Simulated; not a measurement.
# Soft modes of Ti₃AlC

Ti₃AlC (space group Pm3̄m, No. 221); a = 4.140 Å. The phonons were computed with PBEsol by linear response on a 4 × 4 × 4 mesh of wavevectors, at the computed lattice constants.

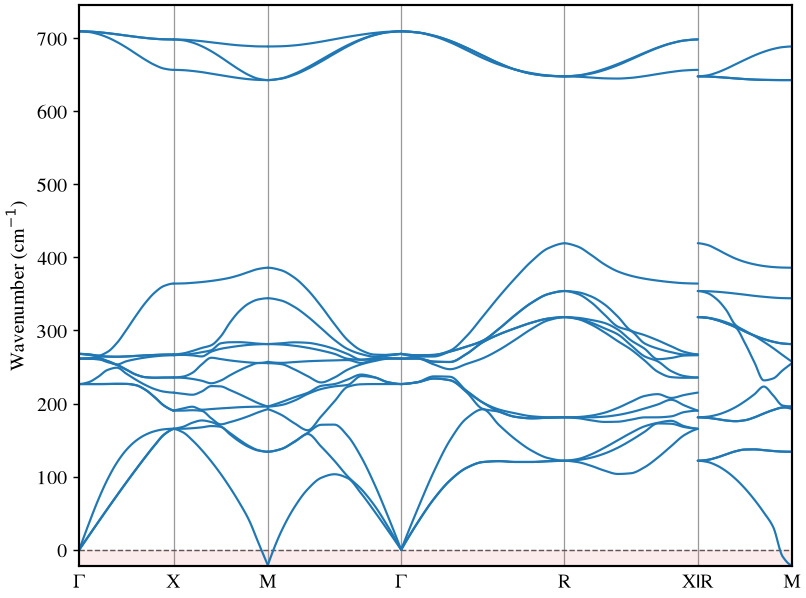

What lies below zero in the plot are imaginary frequencies. One branch dips below zero; the softest mode has 21.1i cm⁻¹, at M. In the harmonic approximation the energy therefore falls when the atoms are displaced along that mode, so this structure of Ti₃AlC isn't a minimum of the energy with PBEsol. In it Ti has 100 % of the kinetic energy. So small an imaginary frequency can change sign with the volume or the settings. Whether the structure survives at higher temperature isn't settled by this: that takes anharmonic calculations.

Whether Ti₃AlC takes this structure at room conditions isn't tested here.

The run (DFPT phonons, PBEsol, Ti3AlC, 5 atoms, k-mesh 8×8×8, cutoff 420 eV, q-mesh 4×4×4) took 12 min on 4 threads of Arm Neoverse V2, shared host.
